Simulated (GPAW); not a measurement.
Consider MgTi2O4 (Imm2).

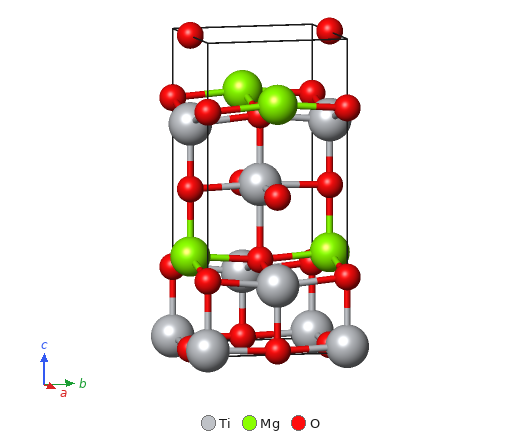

The structure (titanium light grey, magnesium green, oxygen red). Bonds to atoms that aren't drawn are left out. Some periodic images of atoms are drawn too.

```xyz
7
Lattice="-1.9495 2.1084 4.6094 1.9495 -2.1084 4.6094 1.9495 2.1084 -4.6094" Properties=species:S:1:pos:R:3 pbc="T T T"
Ti    0.0000    0.0000    9.0322
Ti    1.9495    0.0000    2.5863
Mg    0.0000    2.1084    1.8727
O     0.0000    0.0000    6.9967
O     1.9495    0.0000    4.4998
O     0.0000    0.0000    2.0273
O     0.0000    2.1084    4.5926
```

Absorber: atom 1, with 2 O at 1.96 Å, 1 O at 2.04 Å, 2 O at 2.11 Å and 1 O at 2.21 Å (distorted octahedral, site symmetry mm2). Method: GPAW, LDA, excited-electron core hole (neutral cell), 14-atom cell with 5.4 Å between holes, 4×4×4 k points, dipole transitions, Gaussian full width 0.94 eV up to 4 eV, rising linearly to 3.5 eV at 25 eV.

Question: Predict the near-edge structure at the Ti K edge.

Main maxima up to 30 eV above the zero (height): 3.9 eV (0.23), 7.0 eV (0.54), 15.9 eV (2.46) and 27.9 eV (1.34). A K edge sees empty p states. The first eV above the zero hold little dipole weight, as the lowest empty bands are of d character; the main edge, of 4p character, rises through 0.6 near 9 eV above the zero. The total-energy difference is 4971.02 eV. One term is added: -22.68 eV, since the hole is spin-paired here and a spin-polarised one costs that much less in the free atom (computed apart). The photon energy is then 4948.34 eV. The tabulated edge of the element is 4966 eV. The functional leaves an error in such absolute values: in the free atom LDA prices this hole 13.2 eV below PBE (computed apart), and PBE is itself good to a few eV.

The Ti K spectrum (energy from the lowest empty level; intensity scaled to a mean of 1 over the first 20 eV; polarised curves are means over the symmetry-equivalent atoms):

```tsv
E (eV)	isotropic	ε ∥ x	ε ∥ y	ε ∥ z
-2.0	0.00	0.00	0.00	0.00
-0.5	0.01	0.03	0.00	0.01
1.0	0.11	0.03	0.11	0.20
2.5	0.12	0.12	0.12	0.11
4.0	0.23	0.30	0.27	0.12
5.5	0.23	0.18	0.14	0.39
7.0	0.54	0.20	0.84	0.58
8.5	0.51	0.25	0.56	0.71
10.0	0.78	0.39	1.05	0.89
11.5	1.27	1.01	1.31	1.47
13.0	1.42	1.38	1.23	1.64
14.5	1.90	0.98	2.34	2.38
16.0	2.46	1.50	3.19	2.69
17.5	2.04	2.19	1.89	2.04
19.0	1.52	2.02	1.22	1.30
20.5	1.09	1.43	0.96	0.88
22.0	0.88	0.97	0.90	0.76
23.5	0.92	0.82	1.03	0.93
25.0	1.10	0.90	1.25	1.15
26.5	1.28	1.27	1.29	1.26
28.0	1.34	1.69	1.16	1.16
29.5	1.28	1.79	1.02	1.02
31.0	1.15	1.62	0.91	0.93
```

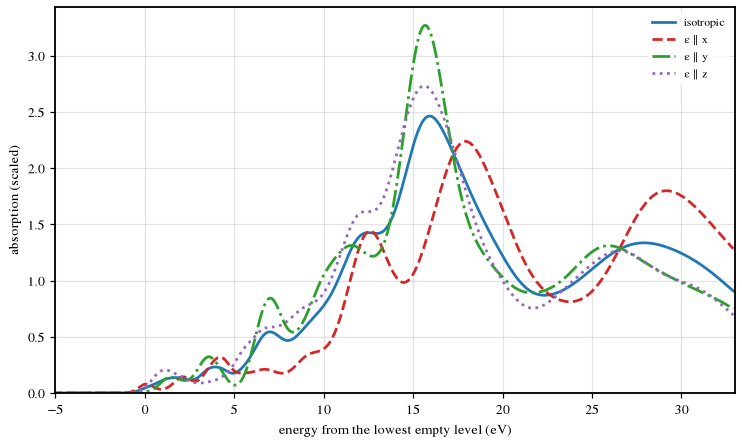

The Ti K edge.

The unit cell's mesh shows no gap over 0.35 eV. That is right for a metallic compound; for a small-gap or correlated insulator it would be the fault of the functional or of the assumed magnetic order, and the hole would be screened too well. Quadrupole 1s→3d transitions, which feed the pre-edge, are not in the dipole spectrum. The crystal has 2 inequivalent Ti sites and not all are shown here, while a measurement adds them all. The holes are only 5.4 Å apart, so the shape is probably not converged with cell size; no larger cell was run here. The mesh is coarse (0.32 Å⁻¹ between points), so small maxima may be mesh ripples. Lifetime broadening is put in by hand, and intensities beyond about 20 eV depend on it and on the partial waves. The structure is a computed Materials Project entry and may be a hypothetical form.

Measured cost of the runs behind these results (GPAW, LDA, MgTi2O4, cutoff 500 eV), all on 4 MPI ranks of Intel Xeon Platinum 8559C (Emerald Rapids), shared host:

| run | atoms | k-mesh | spectrum's k-mesh | empty bands | core hole | wall time |
| --- | --- | --- | --- | --- | --- | --- |
| SCF | 7 | 9×9×9 | – | – | – | 60 s |
| core-level spectrum | 14 | 4×4×4 | 4×4×4 | 113 | XCH | 88 s |

[Banner, clock and machine lines of the logs are left out without a mark of their own.]

[Logs are printed without paths, hosts, clocks, repeated set-up lines and the standing remarks that a program may print on its own settings, such as how far it seeks lower states.]

[Hosts, paths, dates, database ids (printed as entryN), source tags and the programs' standing remarks are cut or masked in the printed files.]

[Lists of maxima count a maximum above −3 eV only where it reaches 4 % of the highest in the window and stands out from its surroundings by 2 % of it (1.5 % where it reaches 55 %); shoulders and weaker maxima are passed over, and of the rest the first, up to two pre-edge ones and the few strongest are named.]
